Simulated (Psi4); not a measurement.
# C2H5F (SMILES CCF) at wB97M-V/aug-cc-pVDZ

What is the vertical electron affinity of C2H5F at wB97M-V/aug-cc-pVDZ? 

The results are computed with Psi4 1.11.

2 further runs of the same task are left out: 2 set aside as unsound or not needed.

**The experiment to reproduce.**

From NIST CCCBDB, for the gas: dipole moment 1.96 D.

The results are compared with them further down.

### 1 The system as given

C2H5F: 8 atoms, total charge 0, spin state singlet. As SMILES, `CCF`. The shape is that of a PBE0-D4/def2-TZVP optimisation.

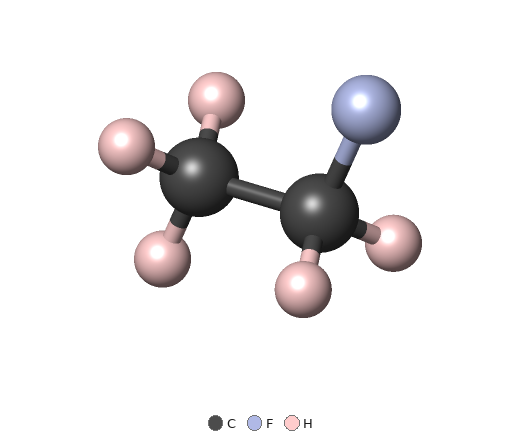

The structure, seen from a chosen angle (carbon dark grey, fluorine light blue, hydrogen pink).

### 2 A single-point energy at wB97M-V/aug-cc-pVDZ

File job.dat:

```
memory 1.6 GB

molecule geom {
  C
  C 1 1.503643
  F 2 1.386054 1 110.09735
  H 1 1.092988 2 109.86921 3 -179.99878
  H 1 1.091561 4 108.36245 2 121.1445
  H 1 1.091487 5 108.63345 4 -117.53214
  H 2 1.094319 3 107.38351 1 121.66408
  H 2 1.094351 7 108.64763 3 -115.84888
  units angstrom
  symmetry c1
}

set basis aug-cc-pVDZ
set puream true
set e_convergence 1e-09
set d_convergence 1e-08
set scf_type pk
set dft_radial_points 99
set dft_spherical_points 590

e, wfn = energy("wb97m-v", return_wfn=True)
print_variables()
```

Run with:

```bash
psi4 -n 1 job.dat job.out
```

job.out:

```text
[...]
  Running in c1 symmetry.
[...]
  Nuclear repulsion =   79.415965941215816
[...]
  Multiplicity = 1
[...]
  Nalpha       = 13
  Nbeta        = 13
[...]
    Number of basis functions: 114
[...]
   @RKS iter   1:  -178.84769392876021   -4.25099e-01   4.74261e-03 DIIS/ADIIS
[...]
   @RKS iter  11:  -179.00160775253786   -3.89377e-12   2.71714e-09 DIIS
[...]
    Orbital Energies [Eh]
    ---------------------
    Doubly Occupied:
       1A    -24.910347     2A    -10.431768     3A    -10.356839
       4A     -1.328061     5A     -0.891224     6A     -0.749600
       7A     -0.609245     8A     -0.609213     9A     -0.563764
      10A     -0.503749    11A     -0.494980    12A     -0.444577
      13A     -0.433628
[...]
  @RKS Final Energy:  -179.00160775253786
   => Energetics <=
    Nuclear Repulsion Energy =             79.4159659412158163
    One-Electron Energy =                -401.9907957213956138
    Two-Electron Energy =                 159.8513856909588640
    DFT Exchange-Correlation Energy =     -16.3832359053401326
    Empirical Dispersion Energy =           0.0000000000000000
    VV10 Nonlocal Energy =                  0.1050722420232388
    Total Energy =                       -179.0016077525378648
[...]
 Multipole Moments:
 ------------------------------------------------------------------------------------
     Multipole            Electronic (a.u.)      Nuclear  (a.u.)        Total (a.u.)
 ------------------------------------------------------------------------------------
 L = 1.  Multiply by 2.5417464519 to convert [e a0] to [Debye]
 Dipole X            :         -0.0000122            0.0000217            0.0000095
 Dipole Y            :         -3.3372408            4.0207549            0.6835140
 Dipole Z            :          3.5727723           -3.9154307           -0.3426584
 Magnitude           :                                                    0.7645955
[...]
```

Wall time 3.5 min (1 thread of AMD EPYC 7R43 (Zen 3), shared host); peak memory 0.84 GiB.

### 3 The doublet anion, same level

File run.py:

```python
import numpy as np
from ase.calculators.psi4 import Psi4
from ase import Atoms

atoms = Atoms(['C', 'C', 'F', 'H', 'H', 'H', 'H', 'H'], positions=[
    [-0.431700, 0.566900, -0.264600],
    [0.378400, -0.599100, 0.230500],
    [1.663300, -0.186400, 0.546500],
    [-1.443900, 0.237400, -0.512600],
    [0.018600, 0.998500, -1.160400],
    [-0.500300, 1.343000, 0.499800],
    [0.464000, -1.381500, -0.529800],
    [-0.056300, -1.036000, 1.134800],
])
calc = Psi4(atoms=atoms, method='wb97m-v', basis='aug-cc-pVDZ', memory='1600MB', num_threads=1, charge=-1, multiplicity=2, label='psi4-calc', reference='uks')
calc.psi4.set_options({'puream': True, 'e_convergence': 1e-09, 'd_convergence': 1e-08, 'scf_type': 'pk', 'dft_radial_points': 99, 'dft_spherical_points': 590, 'maxiter': 100})
atoms.calc = calc

print(f'energy: {atoms.get_potential_energy():.6f} eV')
```

Run with:

```bash
python run.py
```

psi4-calc.dat:

```text
[...]
  Running in c1 symmetry.
[...]
  Nuclear repulsion =   79.415969119109718
[...]
  Multiplicity = 2
[...]
  Nalpha       = 14
  Nbeta        = 13
[...]
    Number of basis functions: 114
[...]
   @UKS iter   1:  -178.50455330755057   -8.19579e-02   6.81631e-03 ADIIS/DIIS
[...]
   @UKS iter  19:  -178.96897518804454   -2.83080e-11   9.34534e-09 DIIS
[...]
   @S^2 Observed:                7.506413674E-01
[...]
    Orbital Energies [Eh]
    ---------------------
    Alpha Occupied:
       1A    -24.778732     2A    -10.291076     3A    -10.212186
       4A     -1.196337     5A     -0.750450     6A     -0.610750
       7A     -0.474468     8A     -0.472349     9A     -0.428378
      10A     -0.365571    11A     -0.352682    12A     -0.308685
      13A     -0.296178    14A      0.041709
    Alpha Virtual:
      15A      0.112569    16A      0.115152    17A      0.122739
      18A      0.137004    19A      0.148483    20A      0.166787
      21A      0.168585    22A      0.179006    23A      0.189580
      24A      0.196164    25A      0.201743    26A      0.221800
[...]
  @UKS Final Energy:  -178.96897518804454
   => Energetics <=
    Nuclear Repulsion Energy =             79.4159691191097181
    One-Electron Energy =                -405.5425061055873357
    Two-Electron Energy =                 163.4473006560244812
    DFT Exchange-Correlation Energy =     -16.3968919315559418
    Empirical Dispersion Energy =           0.0000000000000000
    VV10 Nonlocal Energy =                  0.1071530739645583
    Total Energy =                       -178.9689751880445385
[...]
 Multipole Moments:
 ------------------------------------------------------------------------------------
     Multipole            Electronic (a.u.)      Nuclear  (a.u.)        Total (a.u.)
 ------------------------------------------------------------------------------------
 L = 1.  Multiply by 2.5417464519 to convert [e a0] to [Debye]
 Dipole X            :          7.1126414           -5.2858605            1.8267809
 Dipole Y            :         -0.6916841            0.6205919           -0.0710922
 Dipole Z            :          2.3666357           -1.7809000            0.5857357
 Magnitude           :                                                    1.9197054
[...]
```

On the terminal:

```text
energy: -4869.993870 eV
```

Run time: 6.7 min. Hardware: 1 thread of AMD EPYC 7R43 (Zen 3), shared host; peak memory 0.87 GiB.

### 4 Summary of results

Level: wB97M-V/aug-cc-pVDZ.

| quantity | value |
| --- | --- |
| singlet C2H5F: total energy | -179.00161 Eh |
| singlet C2H5F: dipole moment | 1.94 D |
| singlet C2H5F: HOMO energy | -11.80 eV |
| singlet C2H5F: LUMO energy | 0.46 eV |
| singlet C2H5F: HOMO–LUMO gap | 12.26 eV |
| doublet anion: total energy | -178.96898 Eh |
| doublet anion: HOMO energy (highest over α and β) | 1.13 eV |
| doublet anion: LUMO energy (lowest over α and β) | 3.06 eV |
| doublet anion: ⟨S²⟩ | 0.751 |
| vertical electron affinity (to the doublet anion) | -0.888 eV |

In words: The anion lies 0.89 eV (20.5 kcal/mol) above the neutral: the electron isn't bound at this level, and such a value depends on the basis. At wB97M-V/aug-cc-pVDZ: The measured dipole moment is 1.96 D (NIST CCCBDB); the computed value is 0.02 D (0.8 %) too low. The HOMO (doublet anion) lies at positive energy, 1.13 eV; only total energies tell whether the electron is bound.
